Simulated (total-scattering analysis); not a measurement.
# Simulated diffraction from amorphous Ni

500 atoms of amorphous Ni at 300 K were simulated by classical molecular dynamics, EAM universal-3 functions (Foiles, Baskes and Daw, Phys. Rev. B 33, 7983 (1986)). The density is 8.50 g/cm³. All curves are averages over 8.0 ps. How it was made: 500 atoms placed at random at 7.86 g/cm³, melted at 2330 K for 8 ps, cooled at 1000 K/ps. So fast a quench leaves no time for crystals.

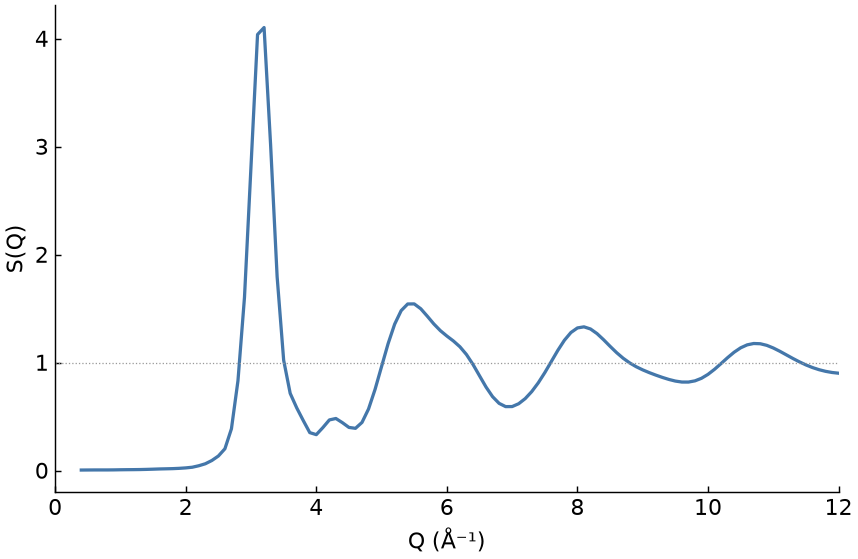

S(Q) has its highest peak at Q = 3.15 Å⁻¹, where it reaches about 4.3. With a single element every pair has the same weight, so X-rays and neutrons give the same S(Q). The nearest neighbours lie 2.44 Å apart. Further peaks follow at 5.5 and 8.1 Å⁻¹, lower and lower as S(Q) settles to 1. Beyond 6 Å⁻¹ the maxima of the curve follow one another every 2.65 Å⁻¹ or so. Such a ripple comes from one sharp distance of about 2π/2.65 = 2.4 Å: the nearest Ni–Ni pairs, 2.44 Å apart.

The run (LAMMPS, dynamics of 12592 steps in all, Ni, 500 atoms) took 5.9 s on 1 thread of AMD EPYC 9R45 (Zen 5), shared host.
